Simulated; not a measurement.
# YSe: single-point calculation

The run: single-point calculation of YSe (2 atoms in the cell). Method and program: DFT LDA, scalar-relativistic, plane waves, PAW, no spin polarisation.

The structure derives from an entry of the Crystallography Open Database. It belongs to a series of runs on one base structure; here: volume × 1.02, shape and atoms relaxed. Figures and captions count atoms from 1; the log counts them from 0 in places.

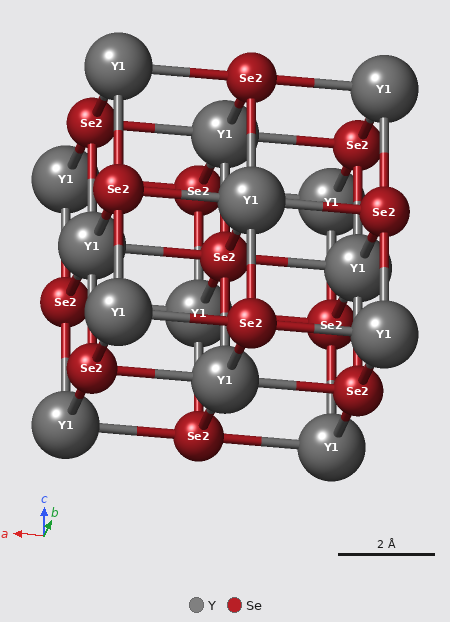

**Figure 1.** The input geometry (ball-and-stick view of the cell 4 times as large as that of the calculation, set on its symmetry axes, seen at an oblique angle; atoms are numbered from 1 in the order of the input). An atom can appear more than once, as a periodic image.

Input
```yaml
crystal:
  lattice:
    - [0.0, 2.8409930733, 2.8409930733]
    - [2.8409930733, 0.0, 2.8409930733]
    - [2.8409930733, 2.8409930733, 0.0]
  atoms:
    - { symbol: "Y", position: [0.0, 0.0, 0.0] }
    - { symbol: Se, position: [0.5, 0.5, 0.5] }
basis:
  ecutwfc: 420
kpoints:
  mp_grid: { grid: [12, 12, 12] }
hamiltonian:
  xc: lda
scf:
  occupations: { method: fermi_dirac, width: 0.15 }
output:
  forces: true
  stress: true
  eigenvalues: true
```

Run on 1 thread of Arm Neoverse N1, 24 GiB of memory available, shared host.

Launched with:
```bash
dft run input.yaml --threads 1 --pin off --max-ram 3072MiB --backend cpu --events-out ev --progress --plain --runs-dir out
```

What the program printed
```
band count auto-derived: 19 (N_el = 27.0; filled up to band 14; 18 by the electrons, moments and atoms)
Engine: dft, aarch64-unknown-linux-gnu
Pseudopotentials: kind: paw
Pseudopotential: Y, paw, valence charge 11, recommended cutoff 420 eV (normal), Y.paw
Pseudopotential: Se, paw, valence charge 16, recommended cutoff 420 eV (normal), Se.paw
Functional definition: SPW92
  exchange = slater_x
  correlation = pw_c
Crystal: 2 atoms, lattice volume = 45.861 Å³
Basis set: ecut = 420 eV, 893 PW (Γ)
Bands: 19, of which v1, the nominal top of the filled ones, is band 14 counted from 1 (13 counted from 0)
Symmetry: 48 space group operations
Space group: Fm-3m (ITA 225), of the structure as read, at distance tolerance 3.6e-5 Å
k-points: 72 of 1728
Non-local potential: Y, projectors of the file, l = 0: 3, l = 1: 2, l = 2: 2, l = 3: 1
Non-local potential: Se, projectors of the file, l = 0: 2, l = 1: 2, l = 2: 3, l = 3: 1
PAW form: soft (Blöchl's): semilocal exchange-correlation on the pseudo side does not see the compensation charge
PAW frozen core: Y, regenerated for the run's functional, and the local potential with it (the file was generated under x = pbe(κ = 0.804, μ = 0.2195149727645171), c = pbe(β = 0.06672455060314922))
PAW frozen core: Se, regenerated for the run's functional, and the local potential with it (the file was generated under x = pbe(κ = 0.804, μ = 0.2195149727645171), c = pbe(β = 0.06672455060314922))
PAW one-centre angular grid: Y, 590 points (default); XC on 64 Gauss nodes
PAW one-centre angular grid: Se, 590 points (default); XC on 64 Gauss nodes
Initial density: superposition of atomic densities (neutral atoms: chi_scale 0, normalization atom), corrected by the library's trained network
Initial wavefunctions: pseudopotential atomic-orbital guess
Functional: x = slater, c = lda
SCF iter   1: F=—  HF=-9132.683608 eV  |F-HF|=—  |Δ(HF+E_count)|=         —  Δρ=5.23e-3  dr2=4.01e-3  ethr=1.77e-3  ⟨swp⟩=5.8  Hψ=14607  notcnv=0  defer=18
automatic band count: the SCF goes on with 24 bands, as 19 were too few: the levels above may hold too much charge
preconditioner: auto → Kerker (q_TF=auto, 2.498 Å⁻¹)  [metal: Δε(μ)=0.021 eV  Ē_g=12.609 eV  σ=0.150 eV  W_gap=0.04  n_scr=14 (ndim 8)  ℏωp=16.4 eV  f_vac=0.000  D(μ)=0.91/eV (n_scr^D=0)]
SCF iter   2: F=—  HF=-9132.682145 eV  |F-HF|=—  |Δ(HF+E_count)|=   1.46e-3  Δρ=2.88e-3  dr2=1.29e-3  ethr=1.49e-5  ⟨swp⟩=1.5  Hψ=2408  notcnv=0  defer=14
SCF iter   3: F=—  HF=-9132.681909 eV  |F-HF|=—  |Δ(HF+E_count)|=   2.36e-4  Δρ=3.74e-4  dr2=4.57e-5  ethr=4.79e-6  ⟨swp⟩=3.0  Hψ=2493  notcnv=0  defer=14
SCF iter   4: F=—  HF=-9132.681901 eV  |F-HF|=—  |Δ(HF+E_count)|=   7.70e-6  Δρ=1.09e-4  dr2=8.21e-6  ethr=1.69e-7  ⟨swp⟩=2.0  Hψ=2554  notcnv=0  defer=14
SCF iter   5: F=—  HF=-9132.681893 eV  |F-HF|=—  |Δ(HF+E_count)|=   8.41e-6  Δρ=4.72e-5  dr2=1.03e-6  ethr=3.04e-8  ⟨swp⟩=2.0  Hψ=2560  notcnv=0  defer=14
SCF iter   6: F=-9132.681892 eV  HF=-9132.681892 eV  |F-HF|=4.54e-8  |Δ(HF+E_count)|=   2.17e-7  Δρ=1.07e-5  dr2=7.58e-8  ethr=3.70e-10  ⟨swp⟩=6.5  Hψ=7568  notcnv=0
SCF 1 converged in 6 iterations: F = -9132.681892 eV  dr2 = 7.58e-8
  greatest PAW one-centre occupation: 1.000 electrons in one spin orbital (limit 2), on the Se atom at site 1 (counted from 0), in its partial waves of l = 2
SCF converged after 6 iterations
Free energy (F): -9132.681892 eV
Harris-Foulkes:  -9132.681892 eV  (|F-HF|=4.54e-8)
Internal energy: -9132.613245 eV  (E = F + TS)
E sigma→0 (E₀):  -9132.647568 eV
Entropy (-TS):   -0.068648 eV (-34.324 meV/atom)
Fermi energy:    12.895600 eV
--- Per-component energies (eV) ---
  E_band       = -430.344063
  E_kinetic    = 429.586611
  E_local      = -2865.802035  (includes V_loc(G=0)·N_el)
  E_nonlocal   = -535.846308
  E_hartree    = 1342.583287
  E_xc         = -278.246163
  E_vxc        = -300.925579  (∫ρ·V_xc dr)
  E_paw        = -4551.153538  (= ΣΔE_a)
  E_vpaw       = 157.477097  (= ΣTr[D̂ρ^β])
  E_aug_tail   = -0.000574  (compensation charges beyond the density's cutoff)
  E_ewald      = -2676.281472
  E_core_change = 2.546948  (= ΣΔE_core)
  E_smearing   = -0.068648  (= −TS)
  E_closure    = 0.000000  (closes the sum)
  Σ components = -9132.681892   (vs F -9132.681892, Δ=0.00e0)
--- Forces (eV/Å), atoms counted from 1 ---
  atom   1  Y      0.00000000    -0.00000000    -0.00000000
  atom   2  Se     0.00000000    -0.00000000     0.00000000
  max |Σ_I F_I| component: 2.22e-29 eV/Å
--- Stress (GPa, compression-positive) ---
       -1.753242       0.000000       0.000000
        0.000000      -1.753242      -0.000000
       -0.000000      -0.000000      -1.753242
  P = ⅓ Tr σ = -1.7532 GPa (-17.532 kbar)
--- Band table (eV; the first three rows and the last of 72) ---
  k-point 0: bands = ["-36.2430", "-36.2430", "-36.2306", "-36.2306", "-36.2306", "-30.4983", "-10.5140", "-10.5140", "-10.5140", "-2.3552", "9.9441", "9.9441", "9.9441", "12.6658", "12.6658", "12.6658", "13.4807", "13.4807", "13.7362", "19.1601", "25.3347", "25.3347", "25.3347", "26.7130"]
  k-point 1: bands = ["-36.2430", "-36.2430", "-36.2305", "-36.2305", "-36.2305", "-30.4970", "-10.5375", "-10.5153", "-10.5153", "-2.2862", "9.4535", "9.7107", "9.7107", "12.7657", "12.8028", "12.8028", "13.8224", "13.8224", "14.2050", "19.4546", "24.2754", "24.7793", "24.7793", "26.6629"]
  k-point 2: bands = ["-36.2430", "-36.2430", "-36.2305", "-36.2305", "-36.2305", "-30.4935", "-10.6005", "-10.5188", "-10.5188", "-2.0939", "8.4877", "9.2194", "9.2194", "12.8970", "13.1473", "13.1473", "14.6909", "14.6909", "15.2878", "20.1598", "22.9146", "23.5325", "23.5325", "26.4324"]
  k-point 71: bands = ["-36.2436", "-36.2430", "-36.2304", "-36.2304", "-36.2302", "-30.4720", "-10.6756", "-10.6756", "-10.6279", "-1.5171", "7.7140", "7.8567", "7.8567", "13.7555", "13.7555", "15.2702", "15.9159", "16.1797", "20.2573", "20.3684", "20.8176", "20.8176", "24.6858", "24.6858"]
```

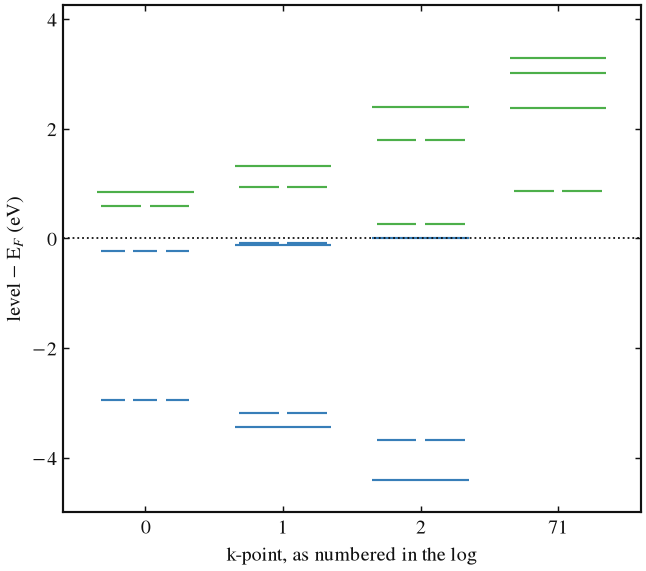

**Figure 2.** Kohn–Sham levels near the Fermi level (dotted) at the few k-points that the log prints; levels within 0.02 eV of each other stand side by side. The system is metallic on the full mesh.

Key numbers

| quantity | value |
| --- | --- |
| outcome | converged |
| space group (tolerance 0.01 Å) | Fm-3m (225) |
| electrons treated | 27 |
| free energy | −9132.6819 eV |
| Fermi energy | 12.896 eV |
| gap on the k-point mesh | none (metallic) |
| pressure | −1.75 GPa |
| largest force (length of the vector) | under 0.001 eV/Å |
| wall time | 7.4 s |
| peak memory | 0.35 GiB |

Notes

Results for this metal are sensitive to the k-point mesh.
